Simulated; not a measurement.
# B on the P site in BP: how the atoms around it move

B on the P site in BP, a crystal with space group F4̄3m: charge state −2, in a supercell of 54 atoms whose total spin moment was set to 2 μB. The atoms were relaxed with PBE.

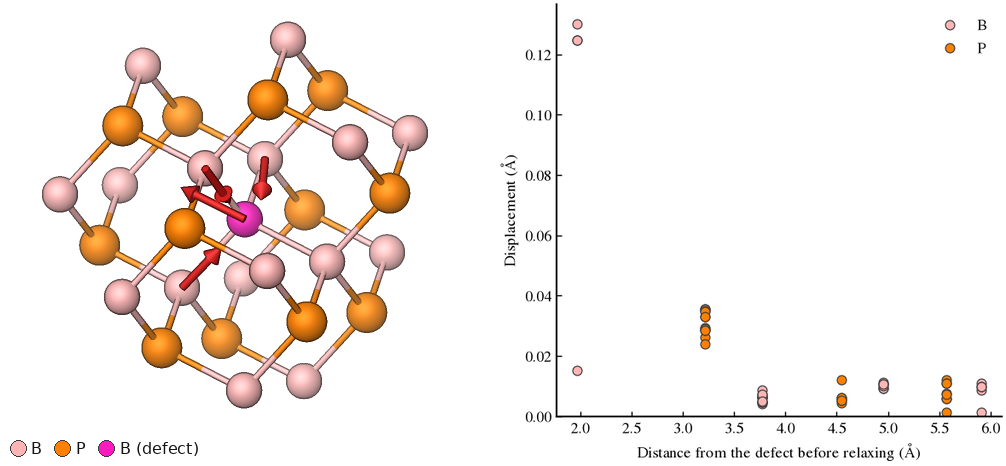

Left: the surroundings of the defect before relaxing, with arrows 10 times as long as the displacements. Right: how far each other atom moves.

The nearest neighbours of the B atom are four B. Some of them move toward it and others away: B from 1.97 Å to 1.80–2.11 Å. B itself leaves the site's centre by 0.15 Å. The largest displacement of another atom is 0.13 Å; beyond 4.8 Å, half the shortest distance between a defect and its periodic image, no atom moves by more than 0.02 Å.

Run time: 74 s on 4 threads of Arm Neoverse V1, shared host (relaxation of atoms, PBE, spin-polarised, B14P13, 54 atoms, charge -2, k-mesh 1×1×1, cutoff 420 eV).
